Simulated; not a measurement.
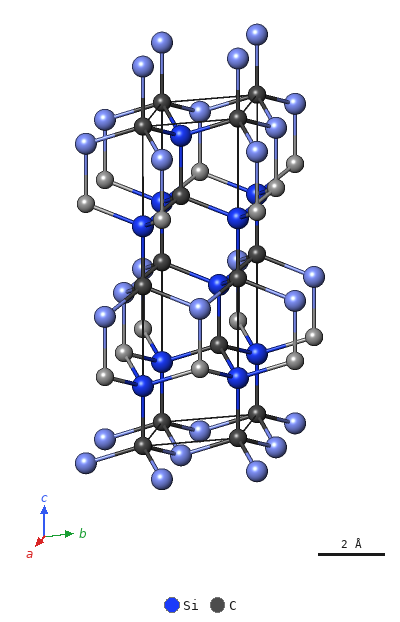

**Figure 1.** The structure (ball-and-stick view of the cell of the calculation, seen slightly off an axis; neighbours outside the cell are drawn fainter). Near neighbours in the crystal (not all of them lie inside the picture): Si has 4 C at 1.89 to 1.90 Å; C has 4 Si at 1.89 to 1.90 Å.

# Single-point calculation of SiC

System: SiC (P6₃mc, 8 atoms in the cell).
Method: DFT, PBE, plane waves, PAW, no spin polarisation.

The structure derives from a Materials Project entry.

## Output
```
Engine: dft, x86_64-unknown-linux-gnu
Pseudopotentials: kind: paw
Pseudopotential: Si, paw, valence charge 4, recommended cutoff 420 eV (normal), Si.paw
Pseudopotential: C, paw, valence charge 4, recommended cutoff 420 eV (normal), C.paw
Functional definition: PBE
  parameter kappa = 0.804
  parameter beta = 0.06672455060314922
  exchange = pbe_x(kappa = kappa, mu = beta*pi^2/3)
  correlation = pbe_c(beta = beta)
Crystal: 8 atoms, lattice volume = 83.982 Å³
Basis set: ecut = 420 eV, 1629 PW (Γ), exchange–correlation on 48×48×144 points (8 copies of the dense FFT grid, shifted against one another)
Bands: 24, of which v1, the nominal top of the filled ones, is band 16 counted from 1 (15 counted from 0)
Symmetry: 1 space group operations
k-points: 292 of 576 (time reversal used)
Non-local potential: Si, projectors of the file, l = 0: 2, l = 1: 2, l = 2: 2
Non-local potential: C, projectors of the file, l = 0: 2, l = 1: 2, l = 2: 1
PAW form: soft (Blöchl's): semilocal exchange-correlation on the pseudo side does not see the compensation charge
PAW one-centre angular grid: Si, 110 points (default); XC on 64 Gauss nodes
PAW one-centre angular grid: C, 110 points (default); XC on 64 Gauss nodes
Initial density: superposition of atomic densities (neutral atoms: chi_scale 0, normalization atom), corrected by the library's trained network
Initial wavefunctions: pseudopotential atomic-orbital guess
Functional: x = pbe(κ = 0.804, μ = 0.2195149727645171), c = pbe(β = 0.06672455060314922)
SCF iter   1: F=—  HF=-3548.646646 eV  |F-HF|=—  |Δ(HF+E_count)|=         —  Δρ=2.80e-3  dr2=7.21e-3  ethr=1.77e-3  ⟨swp⟩=6.3  Hψ=39040  notcnv=0  defer=6
preconditioner: auto → none  [insulator: Δε(μ)=2.196 eV  Ē_g=11.828 eV  σ=0.020 eV  W_gap=1.00  n_scr=6 (ndim 8)  ℏωp=22.9 eV  f_vac=0.000  D(μ)=0.00/eV (n_scr^D=0)  ε∞_Penn≈4.8]
SCF iter   2: F=—  HF=-3548.646232 eV  |F-HF|=—  |Δ(HF+E_count)|=   4.14e-4  Δρ=7.48e-4  dr2=2.43e-4  ethr=2.25e-5  ⟨swp⟩=2.3  Hψ=14911  notcnv=0  defer=806
SCF iter   3: F=—  HF=-3548.646446 eV  |F-HF|=—  |Δ(HF+E_count)|=   2.14e-4  Δρ=3.03e-4  dr2=3.46e-5  ethr=7.58e-7  ⟨swp⟩=2.3  Hψ=11077  notcnv=0  defer=515
automatic band count: iteration 3 solves 23 bands in place of 24: the levels show a gap, and the empty bands left out lie too high to hold charge; the band table lists the bands solved (type scf.n_extra_bands for more)
SCF iter   4: F=—  HF=-3548.646400 eV  |F-HF|=—  |Δ(HF+E_count)|=   4.55e-5  Δρ=5.39e-5  dr2=5.11e-6  ethr=1.08e-7  ⟨swp⟩=2.0  Hψ=10682  notcnv=0  defer=515
SCF iter   5: F=—  HF=-3548.646400 eV  |F-HF|=—  |Δ(HF+E_count)|=   3.95e-8  Δρ=1.64e-5  dr2=1.84e-7  ethr=1.60e-8  ⟨swp⟩=2.0  Hψ=9375  notcnv=0  defer=515
SCF iter   6: F=-3548.646400 eV  HF=-3548.646400 eV  |F-HF|=1.22e-8  |Δ(HF+E_count)|=   2.31e-7  Δρ=3.95e-6  dr2=8.13e-9  ethr=3.13e-10  ⟨swp⟩=8.7  Hψ=30460  notcnv=0
SCF 1 converged in 6 iterations: F = -3548.646400 eV  dr2 = 8.13e-9
  greatest PAW one-centre occupation: 0.644 electrons in one spin orbital (limit 2), on the C atom at site 5 (counted from 0), in its partial waves of l = 0
SCF converged after 6 iterations
Free energy (F): -3548.646400 eV
Harris-Foulkes:  -3548.646400 eV  (|F-HF|=1.22e-8)
Internal energy: -3548.646400 eV  (E = F + TS)
E sigma→0 (E₀):  -3548.646400 eV
Fermi energy:    10.475331 eV
--- Per-component energies (eV) ---
  E_band       = 110.128923
  E_kinetic    = 539.774769
  E_local      = -422.788551  (includes V_loc(G=0)·N_el)
  E_nonlocal   = 206.616629
  E_hartree    = 129.636763
  E_xc         = -421.022975
  E_vxc        = -436.195733  (∫ρ·V_xc dr)
  E_paw        = -2448.067487  (= ΣΔE_a)
  E_vpaw       = -36.551524  (= ΣTr[D̂ρ^β])
  E_aug_tail   = 0.000048  (compensation charges beyond the density's cutoff)
  E_ewald      = -1132.795596
  E_smearing   = -0.000000  (= −TS)
  E_closure    = -0.000000  (closes the sum)
  Σ components = -3548.646400   (vs F -3548.646400, Δ=0.00e0)
--- Forces (eV/Å), atoms counted from 1 ---
  atom   1  Si     0.00000001    -0.00000025     0.00010206
  atom   2  Si     0.00000001     0.00000025     0.00010200
  atom   3  Si     0.00000001     0.00000016     0.00007491
  atom   4  Si    -0.00000000    -0.00000018     0.00007502
  atom   5  C     -0.00000003    -0.00000025    -0.00007968
  atom   6  C     -0.00000002     0.00000034    -0.00007925
  atom   7  C     -0.00000003    -0.00000029    -0.00009929
  atom   8  C     -0.00000007     0.00000026    -0.00009885
  max |Σ_I F_I| component: 3.08e-6 eV/Å
--- Stress (GPa, compression-positive) ---
        0.000740      -0.000000      -0.000000
       -0.000000       0.000741       0.000000
       -0.000000       0.000000       0.001571
  P = ⅓ Tr σ = 0.0010 GPa (0.010 kbar)
--- Band table (eV; the first three rows and the last of 292) ---
  k-point 0: bands = ["-6.0023", "-4.8392", "-4.8032", "-2.4900", "0.8354", "5.0103", "5.0503", "8.1826", "8.1826", "8.6416", "8.6416", "8.7816", "8.7816", "9.3128", "9.3633", "9.3633", "14.3188", "14.8983", "15.4648", "15.5369", "16.2451", "16.2451", "16.2941"]
  k-point 1: bands = ["-5.9267", "-5.3301", "-4.1926", "-2.8139", "1.2820", "3.6143", "6.4725", "8.2191", "8.2191", "8.4889", "8.4889", "8.8847", "8.9516", "8.9516", "9.3081", "9.3081", "14.3729", "14.7492", "15.7204", "15.7315", "16.2900", "16.2900", "16.3203"]
  k-point 2: bands = ["-5.7013", "-5.7013", "-3.4858", "-3.4858", "2.3174", "2.3174", "7.8248", "7.8248", "8.3252", "8.3252", "8.3252", "8.3252", "9.1576", "9.1576", "9.1576", "9.1576", "14.5271", "14.5271", "15.9660", "15.9660", "16.3445", "16.3445", "16.3445"]
  k-point 291: bands = ["-2.4534", "-2.4534", "-1.4422", "-1.4422", "1.3544", "1.3544", "2.0487", "2.0487", "5.5805", "5.5805", "6.3728", "6.3728", "6.8872", "6.8872", "7.8216", "7.8216", "11.9958", "11.9958", "13.5385", "13.5385", "15.3703", "15.3703", "16.5494"]
```

This output came from the following input.

## Input
```yaml
crystal:
  lattice:
    - [3.0941201827, -2.9e-09, 0.0]
    - [-1.5470600888, 2.679586682, 0.0]
    - [0.0, 0.0, 10.1293391947]
  atoms:
    - { symbol: Si, position: [0.6666666667, 0.3333333333, 0.9378441882] }
    - { symbol: Si, position: [0.3333333333, 0.6666666667, 0.4378441882] }
    - { symbol: Si, position: [0.0, 0.0, 0.6878995562] }
    - { symbol: Si, position: [0.0, 0.0, 0.1878995562] }
    - { symbol: C, position: [0.6666666667, 0.3333333333, 0.7498074459] }
    - { symbol: C, position: [0.3333333333, 0.6666666667, 0.2498074459] }
    - { symbol: C, position: [0.0, 0.0, 0.5004478097] }
    - { symbol: C, position: [0.0, 0.0, 0.0004478097] }
  symmetry: { detect: false }
basis:
  ecutwfc: 420
kpoints:
  mp_grid: { grid: [12, 12, 4] }
hamiltonian:
  xc: pbe
scf:
  occupations: { method: gaussian, width: 0.02 }
output:
  forces: true
  eigenvalues: true
  stress: true
```

Command:
```bash
dft run input.yaml --threads 4 --pin off --max-ram 8192MiB --backend cpu --events-out ev --progress --plain --runs-dir out
```

## Results in brief

- outcome: converged
- space group (tolerance 0.01 Å): P6₃mc (186)
- electrons treated: 32
- free energy: −3548.6464 eV
- Fermi energy: 10.475 eV
- gap on the k-point mesh: 2.22 eV
- pressure: 0.00 GPa
- largest force (length of the vector): under 0.001 eV/Å
- hardware: 4 threads of Intel Xeon (Sapphire Rapids), 32 GiB of memory available, shared host
- wall time: 6 s (CPU time 23 s)
- peak memory: 0.79 GiB

## Remarks

Settings chosen away from the usual ones: crystal.symmetry set to {"detect": false}.
